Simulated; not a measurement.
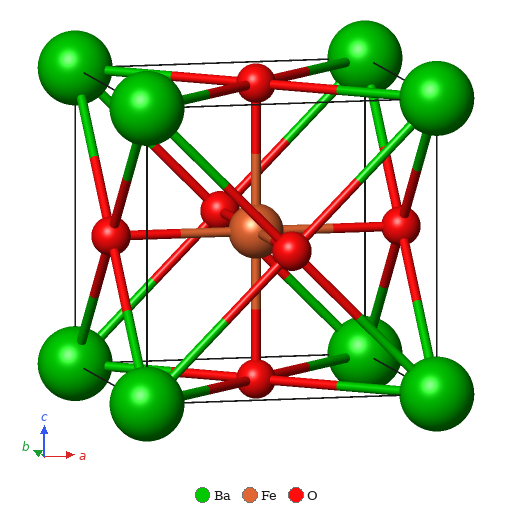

System: BaFeO₃, space group Pm-3m (No. 221). The picture shows the conventional cell.

Starting cell:
```xyz
5
Lattice="4.0200 0.0000 0.0000 0.0000 4.0200 0.0000 0.0000 0.0000 4.0200" Properties=species:S:1:pos:R:3 pbc="T T T"
Ba    0.0000    0.0000    0.0000
Fe    2.0100    2.0100    2.0100
O     2.0100    0.0000    2.0100
O     0.0000    2.0100    2.0100
O     2.0100    2.0100    0.0000
```

How it was computed, with an electronic-structure code: all-electron LAPW DFT, collinear spins; energies at scaled volumes of the given cell, shape and fractions fixed, counted from the fit's minimum, third-order Birch-Murnaghan fit. Level: PBE, collinear spin.

k mesh 7×7×7; occupations Fermi–Dirac; smearing width 0.05 eV; potentials all electron LAPW, scalar relativistic; program settings basis error eV/atom 0.001.

What does the calculation give for the energy, pressure and cell moment against volume? The volume takes the values 12.21, 12.47, 12.73, 12.99, 13.25, 13.51, 13.77 Å³/atom.

A third-order Birch–Murnaghan fit gives V0 = 12.40 Å³/atom, B0 = 142 GPa and B′ = 4.5. The energy is 1.36 meV/atom at volume 12.21 Å³/atom and 55.12 meV/atom at 13.77 Å³/atom; the lowest computed point is at volume 12.47 Å³/atom (0.17 meV/atom), in a single well. The pressure falls from 2.30 GPa at volume 12.21 Å³/atom to −11.71 GPa at 13.77 Å³/atom, and changes sign near 12.41 Å³/atom. The cell moment rises from 3.82 μB at volume 12.21 Å³/atom to 3.90 μB at 13.77 Å³/atom.

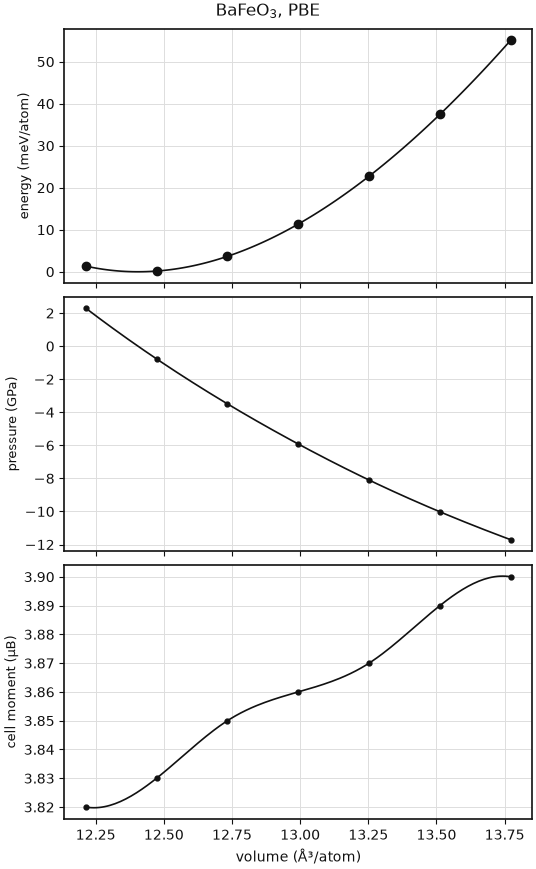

The PBE equation of state behind this (5 atoms in its input) took 55 s on 4 threads of AMD EPYC 9R45 (Zen 5). The host was shared, so the time is rough. The program was a development build.
